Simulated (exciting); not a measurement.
The F K edge of atom 3 in CsCdF3, space group Pm-3m, with 2 Cd at 2.24 Å (linear, site symmetry 4/mmm), was computed at 2 levels: exchange and screened direct term (singlet BSE) and independent particles. Common settings: exciting, all-electron LAPW+lo, LDA, 3×3×3 shifted k points, 44 conduction bands, |G+q| up to 3 bohr⁻¹, full RPA screening with nempty = 72, Lorentzian half width 0.45 eV.

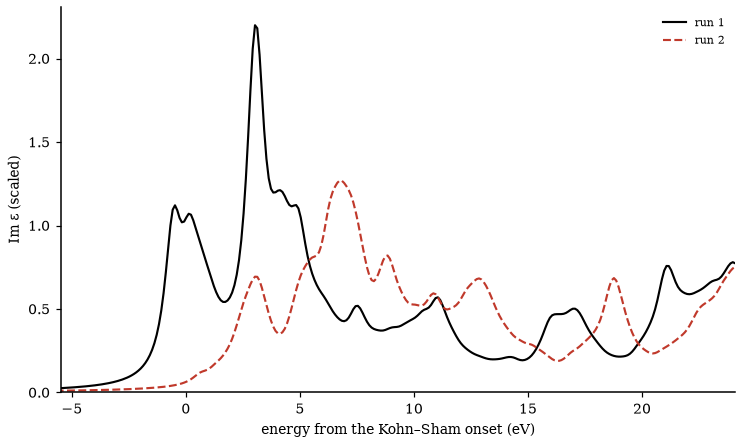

Energy from the Kohn–Sham onset, core level to the lowest empty state found on the meshes used; all runs on one relative scale.

Q: Which run is which, and why?

Run 1: exchange and screened direct term (singlet BSE); highest local maximum in the window at 3.0 eV. Run 2: independent particles; highest local maximum in the window at 6.7 eV. The attractive direct term pulls weight down: the curves pass 0.33 at -1.3 and 2.1 eV in the order of the runs. Fine structure above the first lines is partly noise of the 27-point mesh.

Measured cost of this study's runs, whether or not they are used above (exciting, LDA, LAPW, CsCdF3, 5 atoms, k-mesh 3×3×3), on shared hosts:

| run | empty bands | hardware | runs | wall time |
| --- | --- | --- | --- | --- |
| SCF | – | 4 MPI ranks of Arm Neoverse N1 | 2 | 52 to 54 s each |
| core-level BSE | 44 | 4 MPI ranks of Arm Neoverse N1 | 1 | 14 min |
| independent-particle core spectrum, from stored matrix elements | 44 | 4 threads of Arm Neoverse N1 | 1 | 3 s |

Each time is that of one step. Some steps read the files of earlier runs, which need not all be listed here.

[Hosts, paths, dates, database ids (printed as entryN), source tags and the programs' standing remarks are cut or masked in the printed files.]
